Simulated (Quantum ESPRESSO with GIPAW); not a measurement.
# ¹⁰⁹Ag powder pattern of AgI at rest

AgI (space group I4̄m2, No. 119). The magnetic shielding tensors come from a GIPAW calculation (PBEsol, Quantum ESPRESSO), after the atoms had been relaxed in the given cell. The plot shows what the Ag site would give in a powder that doesn't spin, from the shielding tensor alone; couplings to other nuclei are left out, and 1.8 ppm of broadening is added. No reference line is used, so all values count from the isotropic shift.

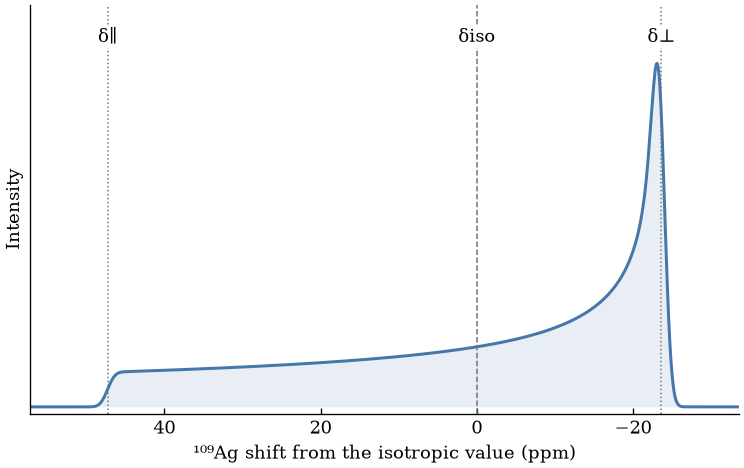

Each Ag atom has four I at 2.88 Å. Two of the three principal shifts coincide, so the pattern has one high edge at δ⊥ = −23.6 ppm, where the field lies across the unique axis, and runs out at δ∥ = 47.3 ppm, where it lies along it. Far more crystallites have the axis across the field than along it, which is why the edge at δ⊥ is the high one. The span is 70.9 ppm and the skew −1.00. Fast spinning at the magic angle would gather all this into one line at zero, the mean of the three. Spin–orbit coupling, which iodine would call for, is left out. NMR of AgI has been measured on another structure (P6₃mc).

Measured cost of this study's runs, whether or not they are used above (PBEsol, AgI, 2 atoms, k-mesh 7×7×7, cutoff 55 Ry), all on 4 MPI ranks of Arm Neoverse V2, shared host:

| program | run | wall time |
| --- | --- | --- |
| Quantum ESPRESSO's pw.x | SCF | 17 s |
| Quantum ESPRESSO's gipaw.x | NMR shieldings | 3.6 min |

Each time is that of one step. Some steps read the files of earlier runs, which need not all be listed here.

[This study's Quantum ESPRESSO runs used a patched development version (8.0dev).]
